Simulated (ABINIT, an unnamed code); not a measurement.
The system is NbC (Niobocarbide), space group Fm-3m.

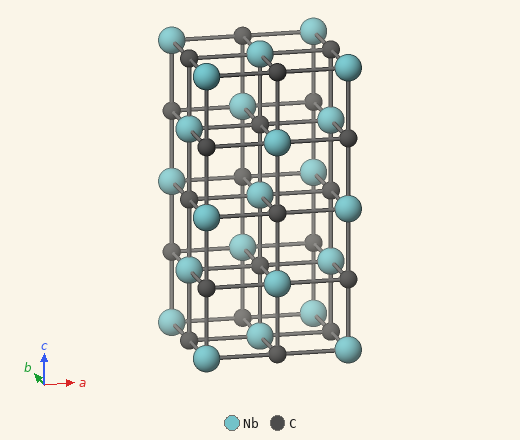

The structure (niobium teal, carbon dark grey). 1×1×2 conventional cells are drawn. Some periodic images of atoms are drawn too.

```cif
data_structure
_symmetry_space_group_name_H-M 'P 1'
_symmetry_Int_Tables_number 1
_cell_length_a 3.1723
_cell_length_b 3.1723
_cell_length_c 3.1723
_cell_angle_alpha 60.000
_cell_angle_beta 60.000
_cell_angle_gamma 60.000
_cell_volume 22.57
loop_
_atom_site_label
_atom_site_type_symbol
_atom_site_fract_x
_atom_site_fract_y
_atom_site_fract_z
_atom_site_occupancy
Nb1 Nb 0.00000 0.00000 0.00000 1
C2 C 0.50000 0.50000 0.50000 1
```

Level of theory: DFT PBE, scalar-relativistic, plane waves, PseudoDojo norm-conserving pseudopotentials, in the unnamed code. Settings: cutoff 1006.82 eV, 10×10×10 k-mesh, Gaussian occupations, smearing width 0.27211 eV, 2×2×2 q-mesh.

No LO-TO term.

Give the phonon branches at this level of theory.

With 2 atoms in the cell there are 6 branches, three of them acoustic and zero at Γ. The masses differ by a factor of 7.7 (Nb against C): the 3 top branches, three for each C, split off, and on this path no mode lies between 236 and 518 cm⁻¹. The highest branch reaches 644 cm⁻¹ on this path, at L. No branch goes imaginary on this path.

No LO-TO term. Phonon branches along the path, in cm⁻¹:

```
    point  branch 1  branch 2  branch 3  branch 4  branch 5  branch 6
        Γ         0         0         0       518       518       518
        X       204       204       236       536       536       578
        U       185       198       205       549       572       589
jump to K       185       198       205       549       572       589
        Γ         0         0         0       518       518       518
        L       105       105       159       580       580       644
        W       196       199       199       554       580       580
        X       204       204       236       536       536       578
```

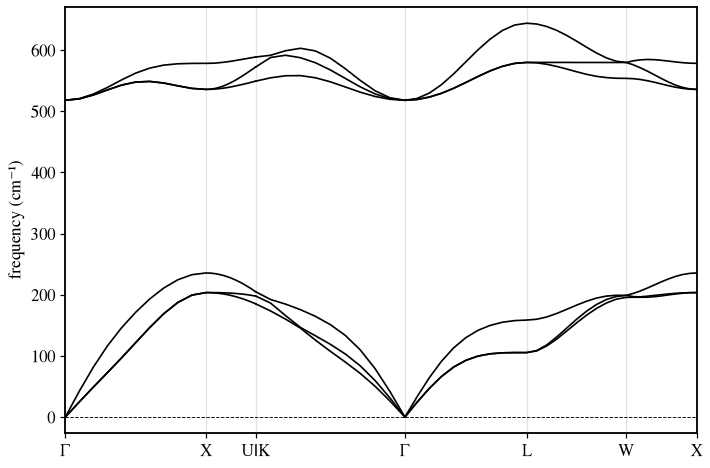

Phonon branches along the path.

Run time: 52 s on 4 threads of Intel Xeon 6975P-C (Granite Rapids), shared host (unnamed code, DFPT phonons and electron-phonon coupling, PBE, NbC, 2 atoms, k-mesh 10×10×10, cutoff 1006.8 eV, q-mesh 2×2×2).

[Host names and launcher messages were left out of these logs when they were recorded.]

[Logs are printed without paths, hosts, clocks, repeated set-up lines and the standing remarks that a program may print on its own settings, such as how far it seeks lower states.]

[Hosts, paths, dates, database ids (printed as entryN), source tags and the programs' standing remarks are cut or masked in the printed files.]
